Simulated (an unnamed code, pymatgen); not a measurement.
# Lattice constants of LaFeAsO: measured and computed

LaFeAsO (space group P4/nmm, No. 129); a = 4.035 Å and c = 8.741 Å, as measured (doi:10.1021/ja800073m). The cell and the atoms were relaxed at zero pressure with four functionals in the unnamed code.

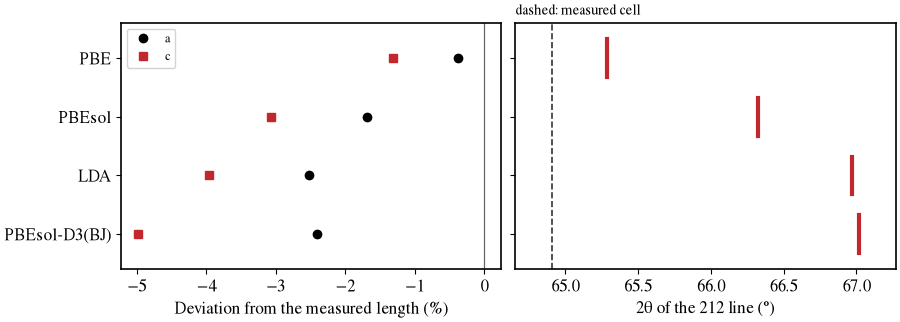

The volume deviates by −9.5 % with PBEsol-D3(BJ), the smallest cell, to −2.1 % with PBE, the largest. LDA, PBEsol and PBE follow in their usual order: LDA binds most strongly, PBE least. The dispersion correction in PBEsol-D3(BJ) makes the cell's volume 3.4 % smaller than with PBEsol alone, most of all along c. In a powder pattern that matters: with Co Kα radiation (1.7903 Å) the (212) line stands at 64.91° for the measured cell and between 65.29° and 67.02° for the computed ones. The computed cells leave out thermal expansion and zero-point motion, which usually make a real cell slightly larger; the temperature of the measurement isn't recorded.

| functional | a (Å) | c (Å) | volume (%) |
| --- | --- | --- | --- |
| measured | 4.035 | 8.741 |  |
| PBEsol-D3(BJ) | 3.938 | 8.305 | −9.5 |
| LDA | 3.934 | 8.395 | −8.7 |
| PBEsol | 3.967 | 8.473 | −6.3 |
| PBE | 4.020 | 8.626 | −2.1 |

What the underlying runs cost (LaFeAsO), all on 4 threads of Intel Xeon 6975P-C (Granite Rapids), shared host:

| program | run | level | atoms | k-mesh | cutoff | wall time |
| --- | --- | --- | --- | --- | --- | --- |
| pymatgen | X-ray powder pattern | – | – | – | – | 1.2 s |
| unnamed code | cell relaxation | PBEsol, spin-polarised | 8 | 7×7×3 | 420 eV | 63 s |
| unnamed code | cell relaxation | PBE, spin-polarised | 8 | 7×7×3 | 420 eV | 60 s |
| unnamed code | cell relaxation | LDA, spin-polarised | 8 | 7×7×3 | 420 eV | 55 s |
| unnamed code | cell relaxation | PBEsol-D3(BJ), spin-polarised | 8 | 7×7×3 | 420 eV | 62 s |
